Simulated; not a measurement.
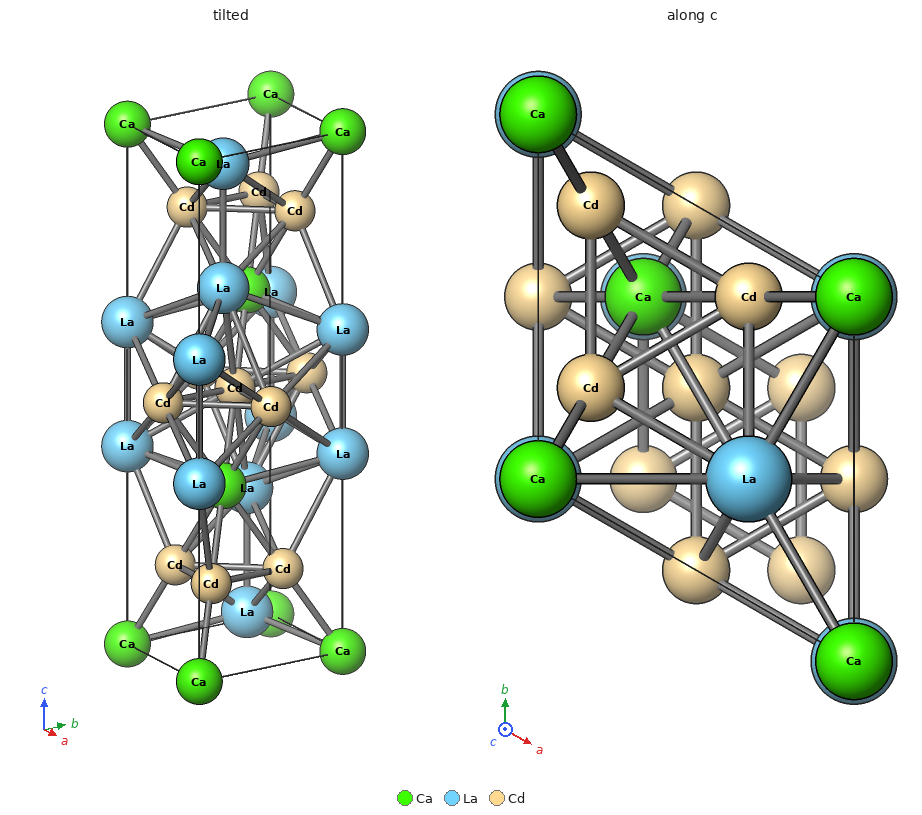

Figure: ball-and-stick view slightly off an axis and along the c axis. One conventional unit cell is framed, with atoms on its boundary repeated. Cell: a = 6.33 Å, b = 6.33 Å, c = 15.26 Å, α = 90.00°, β = 90.00°, γ = 120.00°.

Starting structure: a structure type filled with these elements by a generator (whether the compound takes this form wasn't checked). Earlier steps of the study, as a rule a relaxation of our own, may have changed the cell and positions, so they can lie some per cent off the listed ones. A calculation with the program used it as input.

Question: What is this?

Answer: Its composition is CaLa2Cd3. The atoms follow space group R-3m (No. 166); the Bravais lattice is rhombohedral (trigonal R). Counting shared atoms by their share gives 3 Ca, 6 La, 9 Cd, or 18 atoms. Around each Ca lie six Cd and six La (about 3.1 Å to Cd, 3.7 Å to La). The La atoms are each bonded to nine Cd, four La and three Ca (about 3.7 Å to Cd, 3.6 to 3.9 Å to La, 3.7 Å to Ca). Cd is linked to six La, four Cd and two Ca (about 3.7 Å to La, 3.2 Å to Cd, 3.1 Å to Ca). The bonds build a three-dimensional framework.

The calculation used an electronic-structure code, DFT PBE, scalar-relativistic, plane waves, PAW, with wavefunction cutoff 420 eV, k-points about 0.20 Å⁻¹ apart, Gaussian smearing of 0.1 eV, no spin polarisation.

Question: Is it conducting or gapped at this level?

Answer: A metal: bands cross the Fermi level.

Question: How are the electrons shared out in a Bader analysis?

Answer: Ca +1.11 e; La +0.84 e; Cd -0.93 e.

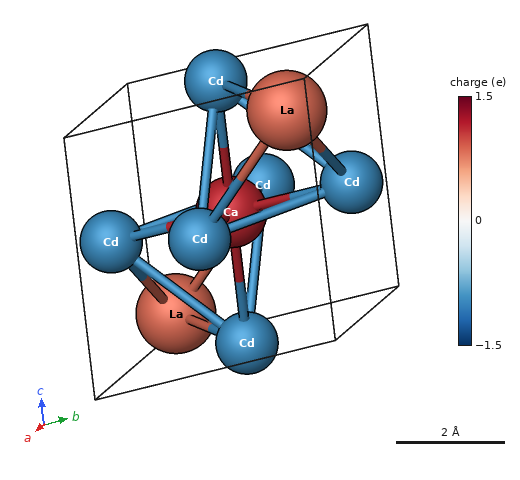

The atoms coloured by those charges. The run's cell of 6 atoms is drawn, so axes and origin can differ from the first picture.

Question: Is this an equilibrium geometry for the method given?

Answer: Yes. All forces vanish to within 0.01 eV/Å. The pressure is 0.0 GPa, close to zero.

Cost: the PBE single point behind this (6 atoms in its input) took 47 s of wall time on one thread of Intel Xeon 6975P-C (Granite Rapids), with a peak memory of 0.96 GiB. Launch command: `dft run input.yaml --threads 1 --pin off --max-ram 2560MiB --backend cpu --events-out ev --progress --plain --runs-dir out`. The host was shared with other jobs. The program was a development build.
